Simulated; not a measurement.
**BiPt2Pb (P-6m2): scan of the energy under strain, by script**

The task is a scan of the energy under strain, for BiPt2Pb (P-6m2).

Computed with an electronic-structure code, driven from Python. Level of theory: DFT PBEsol, plane waves, PAW.

## Step 1: The system

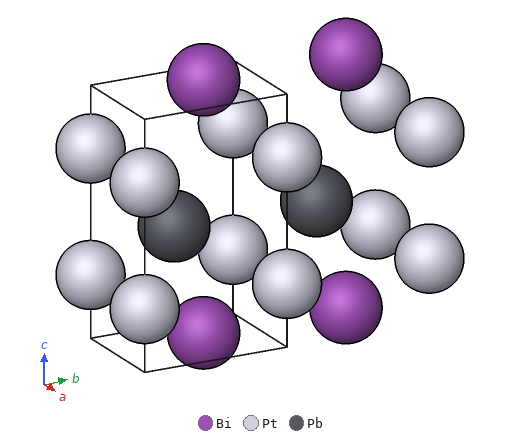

The structure that the script starts from, seen slightly off an axis (bismuth purple, platinum light grey, lead dark grey). 1×2×1 cells are drawn. Atoms on cell faces are repeated.

No structure file is read: the coordinates are typed or built in the script.

## Step 2: Script

Input file bipt2pb_strain.py:

```python
# -*- coding: utf-8 -*-
import dft as az
import matplotlib.pyplot as plt
import numpy as np

SETTINGS = {
    "smearing_width": 0.1,
    "functional": "pbesol",
    "cutoff": 520,
    "mesh": (9, 9, 6),
}

vectors0 = np.array([
    [4.362612, 0.0, 0.0],
    [-2.181306, 3.778133, 0.0],
    [0.0, 0.0, 5.524224],
])
sites = [
    ("Bi", (1 / 3, 2 / 3, 0.0)),
    ("Pt", (0.0, 0.0, 0.250188)),
    ("Pt", (0.0, 0.0, 0.749812)),
    ("Pb", (2 / 3, 1 / 3, 0.5)),
]


def crystal_on(cell):
    crystal = az.Crystal(lattice=az.Lattice.of(cell))
    for symbol, position in sites:
        crystal = crystal.atom(symbol, position)
    return crystal

values = np.linspace(-0.05, 0.05, 7)
energies = []
for d in values:
    strain = np.diag([d, d, (1 + d) ** -2 - 1])
    cell = vectors0 @ (np.eye(3) + strain)
    base = (
        crystal_on(cell).calculation()
        .occupations(az.OccupationsMethod.GAUSSIAN, width=SETTINGS["smearing_width"])
        .functional(SETTINGS["functional"])
        .basis(SETTINGS["cutoff"])
        .kpoints(*SETTINGS["mesh"])
    )
    report = base.run(threads=1).report
    energies.append(report["free_energy_ev"] / len(sites))
    print(f"d = {d:+.4f}  F = {energies[-1]:.5f} eV/atom")
energies = np.array(energies)

for value, e in zip(values, energies):
    print(f"strain {value:7.3f}   E - Emin = {1000 * (e - energies.min()):9.3f} meV/atom")
plt.figure(figsize=(4.5, 3))
plt.plot(values, 1000 * (energies - energies.min()), "o-")
plt.xlabel("strain")
plt.ylabel("meV/atom")
plt.tight_layout()
plt.savefig("strain.png", dpi=100)
curvature = 2 * np.polyfit(values, energies, 3)[1]
volume = abs(np.linalg.det(vectors0)) / len(sites)
print(f"d2E/dd2 over the volume: {curvature / volume * 160.21766:.1f} GPa")
```

## Step 3: Running it

The run is started by

```bash
> python bipt2pb_strain.py
```

Log:

```text
d = -0.0500  F = -12191.30483 eV/atom
d = -0.0333  F = -12191.33685 eV/atom
DeckWarning: crystal.lattice misses the space group found at crystal.symmetry.tolerance 1.0e-5 in a digit that the deck types, which is why this is a warning: making the lattice exact moves one of its numbers by a whole unit of that number's last typed decimal, or more. The operation that it misses by the most changes [...]
d = -0.0167  F = -12191.36731 eV/atom
d = +0.0000  F = -12191.38247 eV/atom
d = +0.0167  F = -12191.37090 eV/atom
d = +0.0333  F = -12191.32414 eV/atom
d = +0.0500  F = -12191.23588 eV/atom
strain  -0.050   E - Emin =    77.640 meV/atom
strain  -0.033   E - Emin =    45.618 meV/atom
strain  -0.017   E - Emin =    15.163 meV/atom
strain   0.000   E - Emin =     0.000 meV/atom
strain   0.017   E - Emin =    11.566 meV/atom
strain   0.033   E - Emin =    58.331 meV/atom
strain   0.050   E - Emin =   146.589 meV/atom
d2E/dd2 over the volume: 628.0 GPa
```

(Warnings from the package without file and line, shortened, repeats left out.)

Wall time 1.8 min (1 thread of Arm Neoverse V2, shared host); peak memory 0.55 GiB.

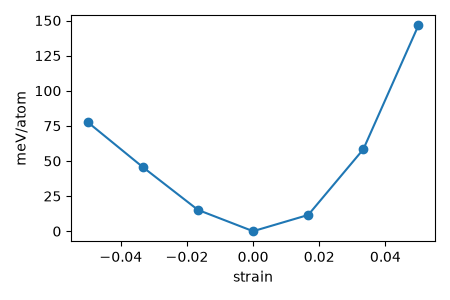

strain.png, as the script drew it.

## Step 4: The runs side by side

From the records of these 7 runs:

```tsv
run	strain	energy from run 4 (meV/atom)	SCF cycles	CPU time (s)
1	-0.050	77.64	6	15
2	-0.033	45.62	6	14
3	-0.017	15.16	6	14
4	0.000	0.00	6	15
5	0.017	11.57	7	16
6	0.033	58.33	7	16
7	0.050	146.59	6	14
```

Energies are free energies F = E - TS of the smeared occupations. 

## Step 5: Results

```
                  quantity            value
curvature under the strain        628.0 GPa
             runs compared                7
           range of energy  146.59 meV/atom
      lowest point, strain            0.000
```

In words: Against the unstrained cell the energy per atom changes by +77.64 meV at one end of the scan and +146.59 meV at the other, and its second derivative over the volume is 628.0 GPa. Caveats:
- Spin is left out of this run.
- The curvature belongs to this strain pattern and to the cell's stress; it equals a single elastic constant only for simple patterns.
- In a metal a curvature from energy changes of a few meV or less hangs on mesh and smearing, in size and even in sign.
- Spin-orbit coupling, which matters for elements this heavy, is left out.
- The structure comes from a database of computed cells and needn't be a stable or known phase.
- The ions keep their fractional positions (clamped ions).
